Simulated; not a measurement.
## Single-point calculation of CH$_{7}$NO$_{2}$Si

- system: CH$_{7}$NO$_{2}$Si
- method: RKS PBE0-D4/def2-TZVPP

The geometry is the product side of a reaction. The reaction was set up to form O5–H6 and H1–O7 and to break H1–Si2 and H6–O7 (atoms counted from 1 in the order of the input); sticks are drawn by distance alone. The geometry comes from this level: PBE0-D4/def2-TZVP.

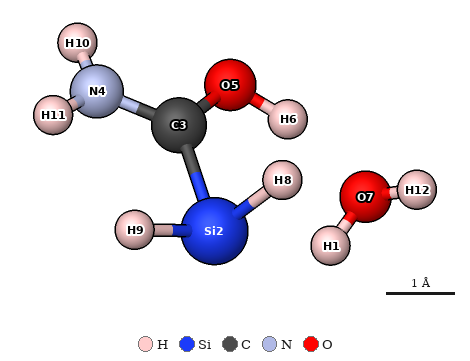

The input geometry (ball-and-stick view, seen at a tilt; atoms are numbered from 1 in the order of the input).

The input
```yaml
crystal:
  periodic: [false, false, false]
  atoms:
    - {symbol: H, position_ang: [2.054971, 0.469357, -0.769273]}
    - {symbol: Si, position_ang: [0.754798, -1.170023, 0.476661]}
    - {symbol: C, position_ang: [-0.765148, -0.125710, -0.059243]}
    - {symbol: N, position_ang: [-1.987888, -0.618038, -0.145124]}
    - {symbol: O, position_ang: [-0.678004, 1.097460, -0.510046]}
    - {symbol: H, position_ang: [0.283487, 1.365902, -0.568783]}
    - {symbol: O, position_ang: [1.904165, 1.438497, -0.800617]}
    - {symbol: H, position_ang: [0.993420, -0.327758, 1.712942]}
    - {symbol: H, position_ang: [-0.062218, -2.292834, 1.078127]}
    - {symbol: H, position_ang: [-2.730030, -0.092866, -0.583923]}
    - {symbol: H, position_ang: [-2.174989, -1.531280, 0.227637]}
    - {symbol: H, position_ang: [2.407336, 1.787191, -0.058558]}
basis:
  gaussian: {orbitals: def2-TZVPP}
hamiltonian: {xc: pbe0, dispersion: d4}
output: {orbitals: {seedname: orbitals}}
```

Command:
```bash
dft run in.yaml --threads 8 --pin off --events-out ev --progress --plain --max-ram 19148MiB
```

Log
```
Functional definition: PBE0
  name "PBE0"
  cite "Adamo & Barone, J. Chem. Phys. 110, 6158 (1999) doi:10.1063/1.478522"
  cite "Perdew, Burke & Ernzerhof, Phys. Rev. Lett. 77, 3865 (1996) doi:10.1103/PhysRevLett.77.3865"
  parent pbe
  parameter a = 0.25
  parameter kappa = 0.804
  parameter beta = 0.06672455060314922
  exchange = (1 - a)*pbe_x(kappa = kappa, mu = beta*pi^2/3) + a*exact_x
  correlation = pbe_c(beta = beta)
1341 factors; their error is unknown
mean field evaluation 1: about -14595.6253 eV, gradient 7.1e1 eV
mean field evaluation 2: about -14587.4503 eV, gradient 9.6e1 eV
mean field evaluation 4: about -14604.3846 eV, gradient 3.3e0 eV
mean field evaluation 8: about -14604.3995 eV, gradient 1.0e-1 eV
mean field evaluation 16: about -14604.4328 eV, gradient 3.1e-4 eV
mean field -14604.43275147 eV, -536.7030043763 hartree, gradient 3.0e-5 eV, S^2 0.000000; 0 other end points of the search recorded, 0 dependent functions left out
reference -14604.43278182 eV, -536.7030054920 hartree; 25, 25 occupied and 239, 239 virtual orbitals, 1341 factors
Total energy: -14604.63375421 eV, -536.7103910910 hartree
```

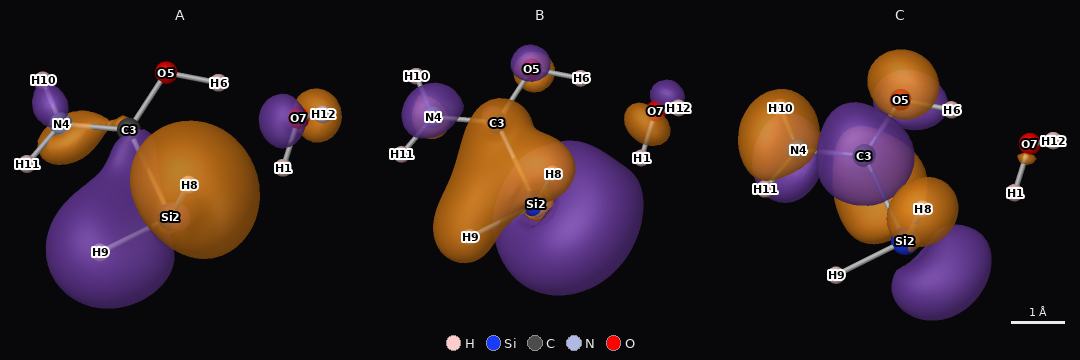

Three frontier orbitals at ±0.1 Å⁻³ᐟ² (orange and purple are the two phases). A is the HOMO−1 (−8.53 eV). It lies mainly on Si2 (40 %), H8 (30 %) and H9 (20 %). B is the HOMO (−5.47 eV). Its weight (Hirshfeld) is mainly on Si2 (65 %). C is the LUMO (−0.69 eV). It lies mainly on C3 (40 %), Si2 (20 %), N4 (15 %) and O5 (15 %). The HOMO–LUMO gap is 4.78 eV between the orbital energies.

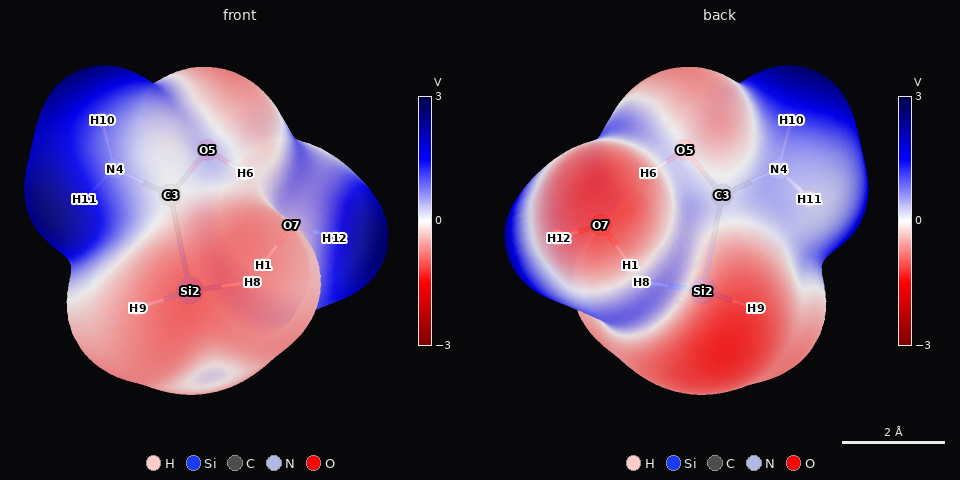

The electrostatic potential painted on the density surface at 0.002 e/bohr³, seen at a tilt and from behind; the colour scale runs from red (negative) to blue (positive).

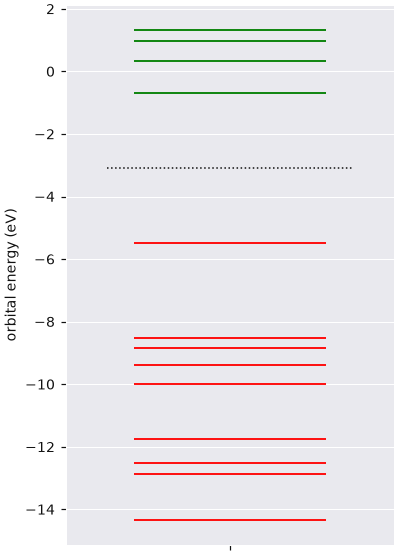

Orbital energies near the frontier; the dotted line parts filled from empty levels, and levels within 0.02 eV of each other stand side by side. Highest filled −5.47 eV, lowest empty −0.69 eV, 4.78 eV apart.

Results in brief

```csv
quantity,value
outcome,converged
total energy,−14604.6338 eV
mean-field energy,−14604.4328 eV
dispersion energy,−0.2010 eV
SCF solution under orbital rotations,stable
HOMO,−5.47 eV
LUMO,−0.69 eV
hardware,"8 threads of Arm Neoverse V1, 23 GiB of memory available, shared host"
wall time,1.9 s (CPU time 13 s)
peak memory,0.64 GiB
```
